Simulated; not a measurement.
Ne³⁺ (Z = 10, 7 electrons); electrons: [He] 2s2 2p3 (high spin). The calculation used the in-house radial solver at this level: non-relativistic Kohn-Sham, AM05, spin-polarised, spherical densities, point nucleus.

```
Z 10
configuration [He] 2s2 2p3 3s0 3p0 3d0
relativity non-relativistic
functional am05,am05
spin polarised
nucleus point
```

Wanted: the number of electrons inside radius r (solid) and the radial density 4πr²ρ (dashed).

The count levels off at 7 electrons. Half of them lie within 0.554 bohr, 90 % within 1.15 bohr and 99 % within 1.77 bohr. The radial density has a minimum at 0.319 bohr, where the count stands at 2.2; this parts the shells that the density resolves.

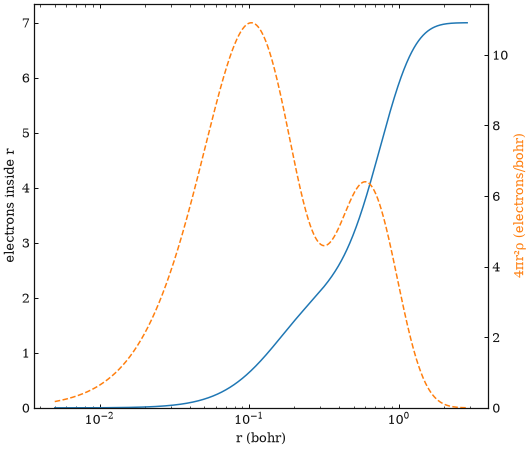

Time and hardware: the run behind this took 0.06 s (wall time) on one thread (processor not recorded).
